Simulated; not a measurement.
# CaBW: one candidate of a structure search

The task: take a trial cell of CaBW to zero force and stress.

Method: DFT PBE, scalar-relativistic, plane waves, PAW.

1 further run of the same task is left out (it didn't finish).

## Step 1: The structure to begin with

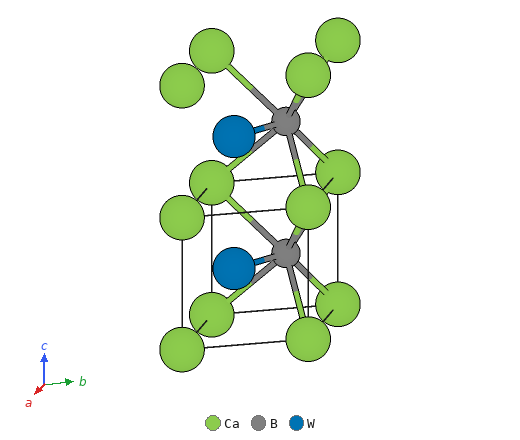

The starting structure, seen slightly off an axis (calcium green, boron grey, tungsten blue). 1×1×2 cells are drawn. Atoms on the faces are drawn again on the opposite ones.

Structure file:

```
CELL_PARAMETERS angstrom
3.92369 0.00000 0.00000
-1.96185 3.39802 0.00000
0.00000 0.00000 4.07694
ATOMIC_POSITIONS crystal
Ca 0.00000 0.00000 0.00000
B 0.33333 0.66667 0.50000
W 0.66667 0.33333 0.50000
```

Recipe of the guess: species swapped into a database cell of EuZnGe (P-6m2, No. 187), with Ca on the Eu sites, B on the Zn sites and W on the Ge sites. The dimensions are guesses.

## Step 2: A first look at the guess

Input file input.yaml:

```yaml
crystal:
  lattice:
    - [3.92369275, 0.0, 0.0]
    - [-1.96184637, 3.3980176, 0.0]
    - [0.0, 0.0, 4.07693824]
  atoms:
    - { symbol: Ca, position: [0.0, 0.0, 0.0] }
    - { symbol: B, position: [0.33333333, 0.66666667, 0.5] }
    - { symbol: W, position: [0.66666667, 0.33333333, 0.5] }
basis:
  ecutwfc: 420
kpoints:
  mp_grid: { grid: [6, 6, 4] }
hamiltonian:
  xc: pbe
scf:
  occupations: { method: gaussian, width: 0.1 }
  lower_state_search: "off"
output:
  forces: true
  stress: true
  eigenvalues: true
```

On the command line:

```console
> dft run input.yaml --threads 1 --pin off --max-ram 2560MiB --backend cpu --events-out ev --progress --plain --runs-dir out
```

The program printed, shortened:

```text
Warning: RAYON_NUM_THREADS=1 ignored (pool sized by the plan → 1); use --threads N
[...]
Pseudopotentials: kind: paw
Pseudopotential: Ca, paw, valence charge 10, recommended cutoff 420 eV (normal), Ca.paw
Pseudopotential: B, paw, valence charge 3, recommended cutoff 420 eV (normal), B.paw
Pseudopotential: W, paw, valence charge 14, recommended cutoff 420 eV (normal), W.paw
Functional definition: PBE
[...]
Crystal: 3 atoms, lattice volume = 54.357 Å³
Basis set: ecut = 420 eV, 1105 PW (Γ), exchange–correlation on 54×54×60 points (8 copies of the dense FFT grid, shifted against one another)
Bands: 18, of which v1, the nominal top of the filled ones, is band 14 counted from 1 (13 counted from 0)
Symmetry: 12 space group operations
Space group: P-6m2 (ITA 187), of the structure as read, at distance tolerance 3.8e-5 Å
k-points: 21 of 144 (time reversal used)
[...]
SCF iter   1: F=—  HF=-12355.455264 eV  |F-HF|=—  |Δ(HF+E_count)|=         —  Δρ=1.44e-2  dr2=5.91e-2  ethr=1.77e-3  ⟨swp⟩=6.0  Hψ=2118  notcnv=0
[...]
SCF iter   7: F=-12355.448846 eV  HF=-12355.448846 eV  |F-HF|=1.40e-9  |Δ(HF+E_count)|=   1.17e-7  Δρ=9.50e-6  dr2=6.09e-8  ethr=3.70e-10  ⟨swp⟩=3.3  Hψ=1513  notcnv=0
[...]
SCF converged after 7 iterations
Free energy (F): -12355.448846 eV
[...]
E sigma→0 (E₀):  -12355.433487 eV
Entropy (-TS):   -0.030717 eV (-10.239 meV/atom)
Fermi energy:    11.126081 eV
[...]
--- Forces (eV/Å), atoms counted from 1 ---
  atom   1  Ca     0.00000000     0.00000000     0.00000000
  atom   2  B     -0.00000000    -0.00000000     0.00000000
  atom   3  W      0.00000000     0.00000000     0.00000000
[...]
--- Stress (GPa, compression-positive) ---
       -7.629938       0.000000       0.000000
        0.000000      -7.629938       0.000000
        0.000000       0.000000       3.011657
  P = ⅓ Tr σ = -4.0827 GPa (-40.827 kbar)
--- Band table (eV; the first three rows and the last of 21) ---
  k-point 0: bands = ["-62.3400", "-28.7053", "-26.6475", "-26.6475", "-26.5235", "-9.8058", "-9.7200", "-9.7200", "2.8281", "8.3132", "8.3132", "8.8135", "11.5426", "11.5426", "11.8644", "14.1393", "14.5625", "14.5625"]
[...]
```

Run time: 0.99 s. Hardware: 1 thread of Intel Xeon 6975P-C (Granite Rapids), shared host; peak memory 0.42 GiB.

The probe gives pressure -4.1 GPa, largest force 0.00 eV/Å, gap on this mesh none (metal). A cheap, loose relaxation comes first.

## Step 3: Coarse relaxation

input.yaml, as its differences from that of step 2:

```diff
@@ -22 +22,6 @@
   eigenvalues: true
+relax:
+  adjacent_minimum: "off"
+  f_tol: 0.04
+  max_steps: 70
+  cell: { stress_tol: 0.4 }
```

On the command line:

```console
> dft run input.yaml --threads 1 --pin off --max-ram 2560MiB --backend cpu --events-out ev --progress --plain --runs-dir out
```

The program printed:

```text
Warning: RAYON_NUM_THREADS=1 ignored (pool sized by the plan → 1); use --threads N
Engine: dft, x86_64-unknown-linux-gnu
Pseudopotentials: kind: paw
Pseudopotential: Ca, paw, valence charge 10, recommended cutoff 420 eV (normal), Ca.paw
Pseudopotential: B, paw, valence charge 3, recommended cutoff 420 eV (normal), B.paw
Pseudopotential: W, paw, valence charge 14, recommended cutoff 420 eV (normal), W.paw
Functional definition: PBE
  parameter kappa = 0.804
  parameter beta = 0.06672455060314922
  exchange = pbe_x(kappa = kappa, mu = beta*pi^2/3)
  correlation = pbe_c(beta = beta)
Crystal: 3 atoms, lattice volume = 54.357 Å³
Basis set: ecut = 420 eV, 1105 PW (Γ), exchange–correlation on 54×54×60 points (8 copies of the dense FFT grid, shifted against one another)
Bands: 18, of which v1, the nominal top of the filled ones, is band 14 counted from 1 (13 counted from 0)
Symmetry: 12 space group operations
Space group: P-6m2 (ITA 187), of the structure as read, at distance tolerance 3.8e-5 Å
k-points: 21 of 144 (time reversal used)
Non-local potential: Ca, projectors of the file, l = 0: 3, l = 1: 2, l = 2: 2
Non-local potential: B, projectors of the file, l = 0: 2, l = 1: 2, l = 2: 1
Non-local potential: W, projectors of the file, l = 0: 3, l = 1: 2, l = 2: 2, l = 3: 1
PAW form: soft (Blöchl's): semilocal exchange-correlation on the pseudo side does not see the compensation charge
PAW one-centre angular grid: Ca, 110 points (default); XC on 64 Gauss nodes
PAW one-centre angular grid: B, 110 points (default); XC on 64 Gauss nodes
PAW one-centre angular grid: W, 590 points (default); XC on 64 Gauss nodes
Initial density: superposition of atomic densities (neutral atoms: chi_scale 0, normalization atom), corrected by the library's trained network
Initial wavefunctions: pseudopotential atomic-orbital guess
Functional: x = pbe(κ = 0.804, μ = 0.2195149727645171), c = pbe(β = 0.06672455060314922)
SCF iter   1: F=—  HF=-12355.455264 eV  |F-HF|=—  |Δ(HF+E_count)|=         —  Δρ=1.44e-2  dr2=5.91e-2  ethr=1.77e-3  ⟨swp⟩=6.0  Hψ=2118  notcnv=0
preconditioner: auto → Kerker (q_TF=auto, 2.428 Å⁻¹)  [metal: Δε(μ)=0.060 eV  Ē_g=4.866 eV  σ=0.100 eV  W_gap=0.33  n_scr=20 (ndim 8)  ℏωp=16.7 eV  f_vac=0.000  D(μ)=5.80/eV (n_scr^D=70)]
SCF iter   2: F=—  HF=-12355.449657 eV  |F-HF|=—  |Δ(HF+E_count)|=   5.61e-3  Δρ=7.21e-3  dr2=1.20e-2  ethr=2.19e-4  ⟨swp⟩=1.0  Hψ=546  notcnv=0
SCF iter   3: F=—  HF=-12355.449144 eV  |F-HF|=—  |Δ(HF+E_count)|=   5.13e-4  Δρ=2.33e-3  dr2=2.48e-3  ethr=4.43e-5  ⟨swp⟩=1.3  Hψ=386  notcnv=0
SCF iter   4: F=—  HF=-12355.448884 eV  |F-HF|=—  |Δ(HF+E_count)|=   2.61e-4  Δρ=4.74e-4  dr2=2.27e-4  ethr=9.17e-6  ⟨swp⟩=2.0  Hψ=427  notcnv=0
SCF iter   5: F=—  HF=-12355.448843 eV  |F-HF|=—  |Δ(HF+E_count)|=   4.04e-5  Δρ=1.37e-4  dr2=1.41e-5  ethr=8.41e-7  ⟨swp⟩=2.0  Hψ=470  notcnv=0
SCF iter   6: F=—  HF=-12355.448846 eV  |F-HF|=—  |Δ(HF+E_count)|=   2.57e-6  Δρ=5.29e-5  dr2=1.32e-6  ethr=5.22e-8  ⟨swp⟩=2.0  Hψ=472  notcnv=0
SCF iter   7: F=-12355.448846 eV  HF=-12355.448846 eV  |F-HF|=1.34e-9  |Δ(HF+E_count)|=   1.17e-7  Δρ=9.50e-6  dr2=6.09e-8  ethr=3.70e-10  ⟨swp⟩=3.3  Hψ=1511  notcnv=0
SCF 1 converged in 7 iterations: F = -12355.448846 eV  dr2 = 6.09e-8
relax step   1: F+E_penalty+E_count = -12355.44884575 eV  Δ(F+E_penalty+E_count) = +0.000e0 eV  max|allowed force component| = 5.763e-17 eV/Å  Δτ_max = 0.0000 Å  P = -4.083 GPa  Ω = 54.357 Å³  (7 SCF iters, dr2 threshold 1.00e-7 eV, accepted)
Crystal: 3 atoms, lattice volume = 52.875 Å³
Basis set: ecut = 420 eV, 1023 PW (Γ), exchange–correlation on 54×54×60 points (8 copies of the dense FFT grid, shifted against one another)
Initial density: handed on by an earlier stage of this run
Initial wavefunctions: those handed on with the density
iter 1 solved again at ethr=2.37e-4 eV; its pass at ethr=3.10e-3 eV (dr2=6.41e-2 eV) is discarded
SCF iter   1: F=—  HF=-12355.618347 eV  |F-HF|=—  |Δ(HF+E_count)|=         —  Δρ=8.60e-3  dr2=6.37e-2  ethr=2.37e-4  ⟨swp⟩=1.0  Hψ=2703  notcnv=0
preconditioner: auto → Kerker (q_TF=auto, 2.439 Å⁻¹)  [metal: Δε(μ)=0.025 eV  Ē_g=5.087 eV  σ=0.100 eV  W_gap=0.14  n_scr=20 (ndim 8)  ℏωp=16.9 eV  f_vac=0.000  D(μ)=5.86/eV (n_scr^D=84)]
SCF iter   2: F=—  HF=-12355.605648 eV  |F-HF|=—  |Δ(HF+E_count)|=   1.27e-2  Δρ=3.56e-3  dr2=1.20e-2  ethr=2.36e-4  ⟨swp⟩=2.0  Hψ=464  notcnv=0
SCF iter   3: F=—  HF=-12355.603341 eV  |F-HF|=—  |Δ(HF+E_count)|=   2.31e-3  Δρ=1.11e-3  dr2=1.14e-3  ethr=4.45e-5  ⟨swp⟩=2.0  Hψ=481  notcnv=0
SCF iter   4: F=—  HF=-12355.603251 eV  |F-HF|=—  |Δ(HF+E_count)|=   9.02e-5  Δρ=4.04e-4  dr2=1.62e-4  ethr=4.22e-6  ⟨swp⟩=2.0  Hψ=469  notcnv=0
SCF iter   5: F=—  HF=-12355.603251 eV  |F-HF|=—  |Δ(HF+E_count)|=   8.15e-7  Δρ=1.08e-4  dr2=1.12e-5  ethr=6.02e-7  ⟨swp⟩=2.1  Hψ=454  notcnv=0
SCF iter   6: F=—  HF=-12355.603251 eV  |F-HF|=—  |Δ(HF+E_count)|=   2.42e-7  Δρ=2.79e-5  dr2=5.90e-7  ethr=4.15e-8  ⟨swp⟩=2.0  Hψ=465  notcnv=0
SCF iter   7: F=-12355.603251 eV  HF=-12355.603251 eV  |F-HF|=1.12e-9  |Δ(HF+E_count)|=   4.82e-8  Δρ=7.53e-6  dr2=3.74e-8  ethr=1.11e-9  ⟨swp⟩=5.1  Hψ=1572  notcnv=0
SCF 2 converged in 7 iterations: F = -12355.603251 eV  dr2 = 3.74e-8
relax step   2: F+E_penalty+E_count = -12355.60325120 eV  Δ(F+E_penalty+E_count) = -1.544e-1 eV  max|allowed force component| = 2.143e-16 eV/Å  Δτ_max = 0.0000 Å  P = +1.937 GPa  Ω = 52.875 Å³  energy of the carried Pulay correction = +5.894e-4 eV  (7 SCF iters, dr2 threshold 3.00e-7 eV, accepted)
Crystal: 3 atoms, lattice volume = 54.666 Å³
Basis set: ecut = 420 eV, 1083 PW (Γ), exchange–correlation on 54×54×60 points (8 copies of the dense FFT grid, shifted against one another)
iter 1 solved again at ethr=6.24e-5 eV; its pass at ethr=3.10e-3 eV (dr2=1.69e-2 eV) is discarded
SCF iter   1: F=—  HF=-12355.670405 eV  |F-HF|=—  |Δ(HF+E_count)|=         —  Δρ=7.98e-3  dr2=1.70e-2  ethr=6.24e-5  ⟨swp⟩=1.0  Hψ=2505  notcnv=0
preconditioner: auto → Kerker (q_TF=auto, 2.426 Å⁻¹)  [metal: Δε(μ)=0.043 eV  Ē_g=4.967 eV  σ=0.100 eV  W_gap=0.24  n_scr=20 (ndim 8)  ℏωp=16.7 eV  f_vac=0.000  D(μ)=4.93/eV (n_scr^D=58)]
SCF iter   2: F=—  HF=-12355.669277 eV  |F-HF|=—  |Δ(HF+E_count)|=   1.13e-3  Δρ=4.54e-3  dr2=5.42e-3  ethr=6.24e-5  ⟨swp⟩=1.0  Hψ=378  notcnv=0
SCF iter   3: F=—  HF=-12355.669069 eV  |F-HF|=—  |Δ(HF+E_count)|=   2.08e-4  Δρ=4.75e-4  dr2=1.32e-4  ethr=2.01e-5  ⟨swp⟩=2.1  Hψ=448  notcnv=0
SCF iter   4: F=—  HF=-12355.669062 eV  |F-HF|=—  |Δ(HF+E_count)|=   6.98e-6  Δρ=1.71e-4  dr2=1.77e-5  ethr=4.88e-7  ⟨swp⟩=2.0  Hψ=483  notcnv=0
SCF iter   5: F=—  HF=-12355.669062 eV  |F-HF|=—  |Δ(HF+E_count)|=   3.40e-7  Δρ=5.71e-5  dr2=3.12e-6  ethr=6.55e-8  ⟨swp⟩=2.1  Hψ=518  notcnv=0
SCF iter   6: F=-12355.669062 eV  HF=-12355.669062 eV  |F-HF|=1.20e-8  |Δ(HF+E_count)|=   2.77e-7  Δρ=1.38e-5  dr2=1.71e-7  ethr=1.11e-9  ⟨swp⟩=3.4  Hψ=1499  notcnv=0
SCF 3 converged in 6 iterations: F = -12355.669062 eV  dr2 = 1.71e-7
relax step   3: F+E_penalty+E_count = -12355.66906159 eV  Δ(F+E_penalty+E_count) = -6.581e-2 eV  max|allowed force component| = 1.033e-16 eV/Å  Δτ_max = 0.0000 Å  P = +0.647 GPa  Ω = 54.666 Å³  energy of the carried Pulay correction = +9.602e-6 eV  (6 SCF iters, dr2 threshold 3.00e-7 eV, accepted)
[... 11 lines left out ...]
relax step   4: F+E_penalty+E_count = -12355.74076533 eV  Δ(F+E_penalty+E_count) = -7.170e-2 eV  max|allowed force component| = 2.120e-16 eV/Å  Δτ_max = 0.0000 Å  P = +1.080 GPa  Ω = 55.670 Å³  energy of the carried Pulay correction = -2.787e-4 eV  (7 SCF iters, dr2 threshold 3.00e-7 eV, accepted)
[... 11 lines left out ...]
relax step   5: F+E_penalty+E_count = -12355.76984090 eV  Δ(F+E_penalty+E_count) = -2.908e-2 eV  max|allowed force component| = 4.954e-17 eV/Å  Δτ_max = 0.0000 Å  P = +0.677 GPa  Ω = 56.912 Å³  energy of the carried Pulay correction = -6.400e-4 eV  (6 SCF iters, dr2 threshold 3.00e-7 eV, accepted)
[... 12 lines left out ...]
relax step   6: F+E_penalty+E_count = -12355.46067927 eV  Δ(F+E_penalty+E_count) = +3.092e-1 eV  max|allowed force component| = 1.513e-16 eV/Å  Δτ_max = 0.0000 Å  P = -10.808 GPa  Ω = 64.968 Å³  energy of the carried Pulay correction = -3.125e-3 eV  (7 SCF iters, dr2 threshold 3.00e-7 eV, rejected (line search))
[... 14 lines left out ...]
relax step   7: F+E_penalty+E_count = -12355.77140903 eV  Δ(F+E_penalty+E_count) = -1.568e-3 eV  max|allowed force component| = 1.147e-16 eV/Å  Δτ_max = 0.0000 Å  P = +0.020 GPa  Ω = 57.092 Å³  energy of the carried Pulay correction = -7.081e-4 eV  (9 SCF iters, accepted)
[... 12 lines left out ...]
relax step   8: F+E_penalty+E_count = -12355.78155621 eV  Δ(F+E_penalty+E_count) = -1.015e-2 eV  max|allowed force component| = 1.051e-16 eV/Å  Δτ_max = 0.0000 Å  P = +0.246 GPa  Ω = 57.092 Å³  stress off target by 8.37e-1 GPa  SCF on the basis re-selected at this cell (its energy is not comparable with the rows above)  (6 SCF iters)
[... 10 lines left out ...]
relax step   9: F+E_penalty+E_count = -12355.78252089 eV  Δ(F+E_penalty+E_count) = -9.647e-4 eV  max|allowed force component| = 2.089e-16 eV/Å  Δτ_max = 0.0000 Å  P = +0.037 GPa  Ω = 57.368 Å³  energy of the carried Pulay correction = -9.229e-5 eV  (4 SCF iters, dr2 threshold 3.00e-7 eV, accepted)
iter 1 solved again at ethr=5.52e-6 eV; its pass at ethr=3.10e-3 eV (dr2=1.49e-3 eV) is discarded
SCF iter   1: F=—  HF=-12355.782616 eV  |F-HF|=—  |Δ(HF+E_count)|=         —  Δρ=5.08e-5  dr2=1.91e-7  ethr=5.52e-6  ⟨swp⟩=2.0  Hψ=2999  notcnv=0
eigensolver tolerance schedule: the retry pair's looser diagonalisation over-reported the residual by 7785.79 of it (diagonalisation noise at an unbounded share of the residual, at the tolerance the schedule requests for it); recorded, not acted on — ethr = c·dr2/N_el stays at c = 1.0e-1
preconditioner: auto → Kerker (q_TF=auto, 2.406 Å⁻¹)  [metal: Δε(μ)=0.046 eV  Ē_g=4.861 eV  σ=0.100 eV  W_gap=0.25  n_scr=20 (ndim 8)  ℏωp=16.3 eV  f_vac=0.000  D(μ)=2.75/eV (n_scr^D=22)]
SCF iter   2: F=—  HF=-12355.782630 eV  |F-HF|=—  |Δ(HF+E_count)|=   1.47e-5  Δρ=2.65e-5  dr2=8.02e-8  ethr=7.09e-10  ⟨swp⟩=2.8  Hψ=599  notcnv=0
SCF iter   3: F=—  HF=-12355.782633 eV  |F-HF|=—  |Δ(HF+E_count)|=   2.62e-6  Δρ=3.39e-6  dr2=8.78e-9  ethr=2.97e-10  ⟨swp⟩=2.8  Hψ=628  notcnv=0
SCF iter   4: F=-12355.782633 eV  HF=-12355.782633 eV  |F-HF|=2.16e-8  |Δ(HF+E_count)|=   1.83e-8  Δρ=2.43e-6  dr2=8.01e-10  ethr=7.11e-12  ⟨swp⟩=5.0  Hψ=1488  notcnv=0
SCF 10 converged in 4 iterations: F = -12355.782633 eV  dr2 = 8.01e-10
relax step  10: F+E_penalty+E_count = -12355.78263301 eV  Δ(F+E_penalty+E_count) = -1.121e-4 eV  max|allowed force component| = 1.168e-16 eV/Å  Δτ_max = 0.0000 Å  P = +0.036 GPa  Ω = 57.368 Å³  stress off target by 1.08e-1 GPa  SCF on the basis re-selected at this cell (its energy is not comparable with the rows above)  (4 SCF iters)
basis re-selected at this cell: Δ(F+E_penalty+E_count) = -1.121e-4 eV, ΔP = -0.000 GPa vs the last step (what re-selecting the basis moved, of the pressure what is left beyond the Pulay correction that the steps carried, after the strain that the cell walked since its last selection, with what the two solves' SCF thresholds leave and, on support functions, any second-order correction that the steps lacked; it is no measure of the basis error at this ecutwfc). This SCF's stress stands 1.08e-1 GPa from its target on what of the cell is left free (relax.cell.stress_tol is 4.00e-1 GPa) and its largest allowed force component is 1.17e-16 eV/Å (relax.f_tol is 4.00e-2 eV/Å): within both
SCF converged after 4 iterations
Free energy (F): -12355.782633 eV
Harris-Foulkes:  -12355.782633 eV  (|F-HF|=2.16e-8)
Internal energy: -12355.768890 eV  (E = F + TS)
E sigma→0 (E₀):  -12355.775761 eV
Entropy (-TS):   -0.013743 eV (-4.581 meV/atom)
Fermi energy:    10.717518 eV
--- Per-component energies (eV) ---
  E_band       = -328.138440
  E_kinetic    = 772.474587
  E_local      = -1784.716131  (includes V_loc(G=0)·N_el)
  E_nonlocal   = 79.501851
  E_hartree    = 620.904275
  E_xc         = -433.616228
  E_vxc        = -444.549545  (∫ρ·V_xc dr)
  E_paw        = -9499.915634  (= ΣΔE_a)
  E_vpaw       = -192.657601  (= ΣTr[D̂ρ^β])
  E_aug_tail   = -0.000060  (compensation charges beyond the density's cutoff)
  E_ewald      = -2110.401550
  E_smearing   = -0.013743  (= −TS)
  E_closure    = -0.000000  (closes the sum)
  Σ components = -12355.782633   (vs F -12355.782633, Δ=0.00e0)
--- Forces (eV/Å), atoms counted from 1 ---
  atom   1  Ca     0.00000000    -0.00000000     0.00000000
  atom   2  B      0.00000000    -0.00000000     0.00000000
  atom   3  W     -0.00000000     0.00000000     0.00000000
  max |Σ_I F_I| component: 1.21e-16 eV/Å
--- Stress (GPa, compression-positive) ---
        0.000499      -0.000000       0.000000
        0.000000       0.000499       0.000000
        0.000000       0.000000       0.108232
  P = ⅓ Tr σ = 0.0364 GPa (0.364 kbar)
--- Band table (eV; the first three rows and the last of 21) ---
  k-point 0: bands = ["-62.7449", "-30.0486", "-27.0603", "-27.0603", "-26.9397", "-11.0356", "-11.0126", "-11.0126", "2.1249", "7.5875", "7.5875", "8.0578", "9.8110", "11.3376", "11.3376", "13.4506", "13.9944", "13.9944"]
  k-point 1: bands = ["-62.7449", "-30.0498", "-27.0603", "-27.0603", "-26.9376", "-11.0487", "-11.0127", "-11.0127", "2.3226", "7.5595", "7.5595", "7.6449", "10.0848", "11.2012", "11.2012", "13.2924", "14.2742", "14.2742"]
  k-point 2: bands = ["-62.7449", "-30.0510", "-27.0602", "-27.0602", "-26.9357", "-11.0617", "-11.0128", "-11.0128", "2.5450", "7.2185", "7.5332", "7.5332", "10.4816", "11.0622", "11.0622", "12.9172", "14.8942", "14.8942"]
  k-point 20: bands = ["-62.7429", "-30.0245", "-27.1123", "-27.1112", "-26.9309", "-11.1574", "-11.1542", "-11.0096", "4.8417", "7.8814", "7.9741", "9.1785", "9.5912", "10.4228", "11.1316", "11.6030", "12.9305", "13.6350"]
--- Relaxed structure (8 steps of the walk, 7 accepted, 2 SCFs on fresh bases) ---
  F+E_penalty+E_count = -12355.78263301 eV   max|allowed force component| = 1.168e-16 eV/Å   (the final SCF, on the basis selected at the relaxed cell)
  cell:  # Å, volume = 57.3679 Å³
    - [3.6855516414716463, -2.7115453689297107e-9, 0.0]
    - [-1.8427758183875558, 3.1917813498296557, 0.0]
    - [0.0, 0.0, 4.876778668487646]
  atoms:
    - { symbol: Ca, position: [-2.9941903514919845e-33, 1.0579901706023118e-33, 0.0] }
    - { symbol: B, position: [0.33333333333333326, 0.6666666666666665, 0.49999999999999994] }
    - { symbol: W, position: [0.6666666666666665, 0.33333333333333326, 0.49999999999999994] }
```

Run time: 17 s. Hardware: 1 thread of Intel Xeon 6975P-C (Granite Rapids), shared host; peak memory 0.45 GiB.

Relaxation path:

```csv
step,E - E(step 1) (eV/cell),largest force component (eV/Å),pressure (GPa),volume (Å³)
1,0.0000,0.0000,-4.08,54.36
2,-0.1544,0.0000,1.94,52.87
3,-0.2202,0.0000,0.65,54.67
4,-0.2919,0.0000,1.08,55.67
5,-0.3210,0.0000,0.68,56.91
6,-0.0118,0.0000,-10.81,64.97
7,-0.3226,0.0000,0.02,57.09
8,-0.3327,0.0000,0.25,57.09
9,-0.3337,0.0000,0.04,57.37
10,-0.3338,0.0000,0.04,57.37
```

Step 1 is the start. Steps 8, 10 each repeat the geometry before them on a plane-wave basis chosen anew, so the energy can jump there without any move. Step 6 was tried and not accepted.

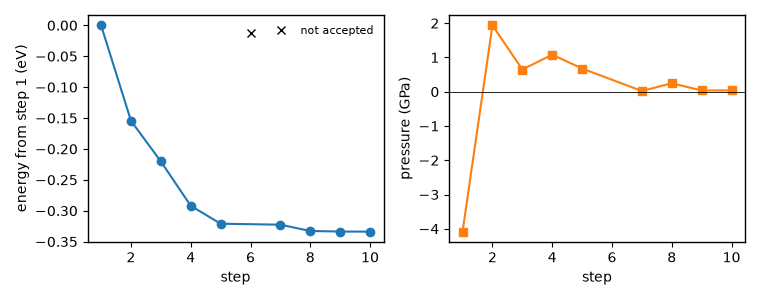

Energy and pressure along the relaxation.

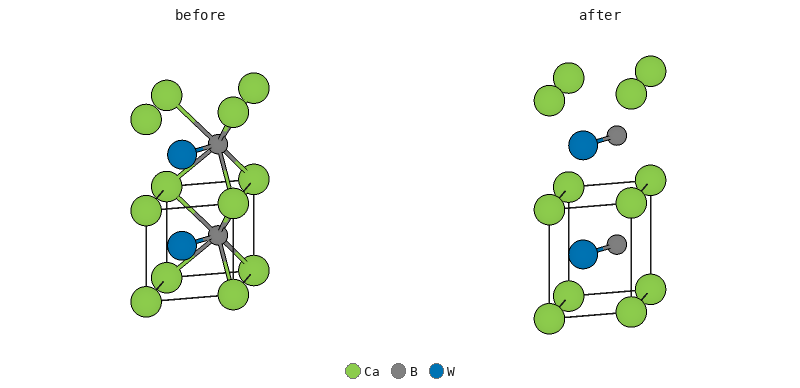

The structure before (left) and after (right) the relaxation, drawn at the same scale.

|  | before | after | change |
| --- | --- | --- | --- |
| a (Å) | 3.924 | 3.686 | -6.1 % |
| b (Å) | 3.924 | 3.686 | -6.1 % |
| c (Å) | 4.077 | 4.877 | +19.6 % |
| volume (Å³/atom) | 18.12 | 19.12 | +5.5 % |
| shortest distance (Å) | 2.265 | 2.128 | -6.1 % |
| space group (0.01 Å) | P-6m2 | P-6m2 | same |

Forces and stress were held to the start's 12 operations: a distortion of lower symmetry was not tested.

[end of part 1 of 2]
